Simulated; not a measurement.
CH$_{9}$FO$_{2}$Si$_{3}$: single-point calculation

- system: CH$_{9}$FO$_{2}$Si$_{3}$
- method: RKS PBE-QIDH (frozen core)/def2-TZVPP

The geometry comes from this level: PBE0-D4/def2-TZVP.

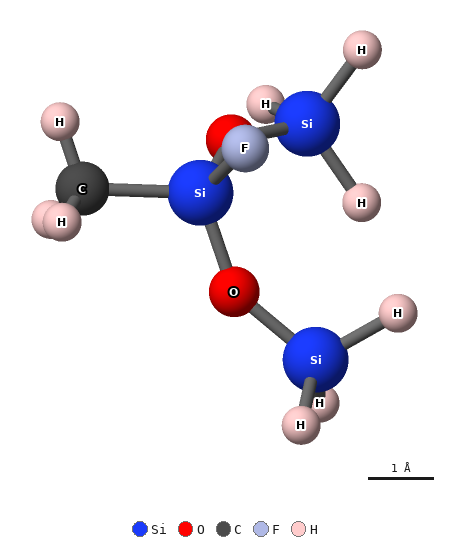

Figure 1. The structure (ball-and-stick view, seen at a tilt). Bond lengths as drawn: C–H 1.09 Å, C–Si 1.84 Å, F–Si 1.59 Å, H–Si 1.48 to 1.49 Å and O–Si 1.62 to 1.64 Å.

**Input**
```yaml
crystal:
  periodic: [false, false, false]
  atoms:
    - {symbol: Si, position_ang: [0.228882, 1.058447, 0.290982]}
    - {symbol: O, position_ang: [-0.725833, 2.314960, -0.071474]}
    - {symbol: Si, position_ang: [-2.109733, 2.824356, -0.783574]}
    - {symbol: O, position_ang: [-0.663215, -0.243205, 0.650452]}
    - {symbol: Si, position_ang: [-1.714964, -1.397549, 0.155314]}
    - {symbol: C, position_ang: [1.363747, 1.478644, 1.670457]}
    - {symbol: F, position_ang: [1.075846, 0.712985, -1.015347]}
    - {symbol: H, position_ang: [-1.828301, 3.273151, -2.169372]}
    - {symbol: H, position_ang: [-3.101342, 1.716223, -0.816929]}
    - {symbol: H, position_ang: [-2.655646, 3.953758, 0.007247]}
    - {symbol: H, position_ang: [-3.007343, -1.205557, 0.859247]}
    - {symbol: H, position_ang: [-1.158361, -2.730229, 0.494106]}
    - {symbol: H, position_ang: [-1.934098, -1.305457, -1.311098]}
    - {symbol: H, position_ang: [1.969510, 2.351248, 1.418073]}
    - {symbol: H, position_ang: [2.034130, 0.644328, 1.886286]}
    - {symbol: H, position_ang: [0.796712, 1.705578, 2.575587]}
basis:
  gaussian: {orbitals: def2-TZVPP}
hamiltonian: {xc: {name: PBE-QIDH}}
```

Run on 5 CPU threads and a GPU, shared host.

Command:
```bash
dft run in.yaml --threads 5 --pin off --events-out ev --progress --plain --max-ram 66560MiB --backend cuda --devices 0, --max-vram 37GiB
```

**Output**
```
Functional definition: PBE-QIDH
  name "PBE-QIDH"
  cite "Brémond, Sancho-García, Pérez-Jiménez & Adamo, J. Chem. Phys. 141, 031101 (2014) doi:10.1063/1.4890314"
  cite "Perdew, Burke & Ernzerhof, Phys. Rev. Lett. 77, 3865 (1996) doi:10.1103/PhysRevLett.77.3865"
  parameter a = 3^(-1/3)
  parameter c = 1/3
  exchange = (1 - a)*pbe_x + a*exact_x
  correlation = (1 - c)*pbe_c + c*(mp2_os + mp2_ss)
2198 factors; integrals over basis functions are off by at most 1.0e-3 eV
mean field evaluation 1: about -31593.2725 eV, gradient 6.4e1 eV
mean field evaluation 2: about -31593.5589 eV, gradient 6.4e1 eV
mean field evaluation 4: about -31600.3958 eV, gradient 5.2e0 eV
mean field evaluation 8: about -31600.4754 eV, gradient 4.8e-1 eV
mean field evaluation 16: about -31600.4758 eV, gradient 1.3e-4 eV
mean field -31600.47575460 eV, -1161.2960644097 hartree, gradient 8.2e-6 eV, S^2 0.000000; 0 other end points of the search recorded, 0 dependent functions left out
19 core orbitals not correlated: weight in the atoms' cores, before any rotation towards them, 1.000 or more for the frozen orbitals, at most 0.000 for the correlated occupied ones
reference -31600.47577209 eV, -1161.2960650525 hartree; 22, 22 occupied and 335, 335 virtual orbitals, 2198 factors
second order -38.21272912 eV of doubles, -0.00000000 eV of singles
Total energy: -31613.21334847 eV, -1161.7641623505 hartree
```

**Key numbers**

| quantity | value |
| --- | --- |
| outcome | converged |
| total energy | −31613.2133 eV |
| mean-field energy | −31600.4758 eV |
| SCF solution under orbital rotations | stable |
| wall time | 7 s (CPU time 5 s) |
| peak memory | 1.6 GiB |

Hardware used: one NVIDIA H100 GPU, with 5 threads of AMD EPYC 7R13. The machine and GPU were shared, and the program was a development build.
